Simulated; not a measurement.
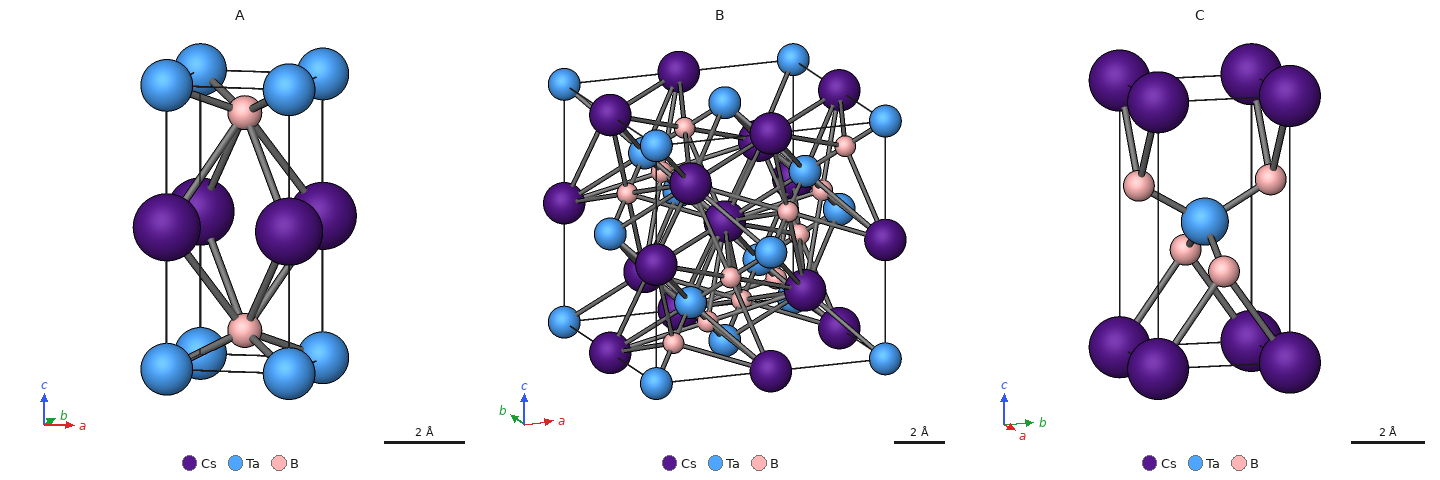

Three structures of CsTaB₂, each relaxed to rest (conventional cells in solid outline, small ones repeated, each panel with its own scale). Method: DFT PBE, scalar-relativistic, plane waves, PAW, without spin polarisation.

> Give the type and space group of each panel.

A: 4 atoms a cell on a primitive tetragonal lattice, P4/mmm; B: 32 atoms a cell on a face-centred cubic lattice, Fd-3m; C: 4 atoms a cell on a primitive tetragonal lattice, P-4m2.

> Which of these is lowest in energy, and how far above it do the others lie?

A, then B (+736 meV/atom) and C (+849 meV/atom), energies at zero smearing.

> Collect the results in a table.

| panel | structure | E − E(lowest) (meV/atom) | volume (Å³/atom) | gap (eV) |
| --- | --- | --- | --- | --- |
| A | P4/mmm | 0 | 18.2 | metal |
| B | Fd-3m | 736 | 30.7 | metal |
| C | P-4m2 | 849 | 26.6 | metal |

Some of these may be structure types tried for this composition rather than known phases, and the most stable form need not be among them. Gaps are taken on the k-mesh or band path of each run.

Wall time of the runs: PBE cell relaxation (8 atoms), 86 s; PBE single point (2 runs, 4 atoms), 2.1 to 3.4 min each. They ran on one thread of Arm Neoverse N1. This isn't a like-for-like benchmark. The hosts were shared, and the program was a development build.
